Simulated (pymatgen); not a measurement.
# Cd₂P₃Cl: X-ray and neutron lines compared

Cd₂P₃Cl in the monoclinic space group C2/c; a = 8.036 Å, b = 9.060 Å, c = 7.594 Å and β = 100.6° (computed by DFT). The two patterns below are simulations from the same structure, for Co Kα₁ radiation (1.7890 Å) and neutrons of 1.225 Å (without magnetic scattering). The axis d doesn’t depend on the wavelength, so lines of the same planes stand at the same place.

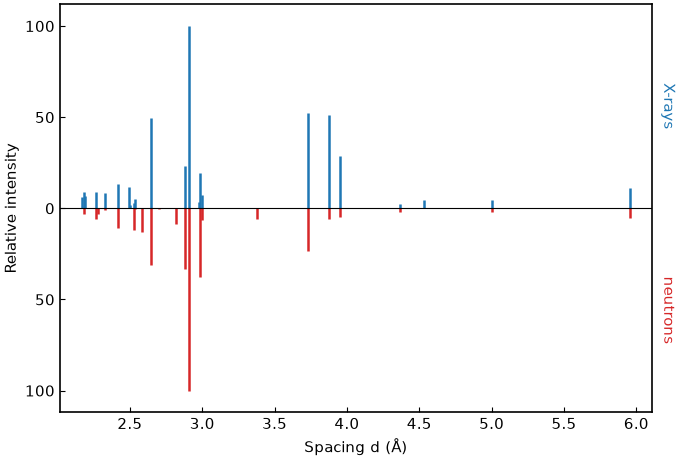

(221̄), at d = 2.907 Å, is the strongest line with both in the range shown. (021) goes from 51 % with X-rays to 6 % with neutrons. X-rays scatter from electrons, so Cd with 48 of them outweighs P with 15, and the atoms' scattering falls off towards small d. Neutrons scatter from nuclei, without such a fall-off, and with scattering lengths that have nothing to do with the number of electrons: 4.9 fm for Cd, 9.6 fm for Cl and 5.1 fm for P. The X-ray pattern was computed with the atoms at rest, the neutron pattern with B factors of 0.9 to 1.9 Å². Both patterns are scaled to their strongest line in the range shown; lines under about 2 % are missing. The structure is taken as given: this run doesn't tell whether it is the form that the compound takes at room conditions.

Run times and hardware (pymatgen, Cd2P3Cl), all on 1 thread of Intel Xeon 6975P-C (Granite Rapids), shared host:

| run | wall time |
| --- | --- |
| X-ray powder pattern | 2.3 s |
| neutron powder pattern | 2.4 s |
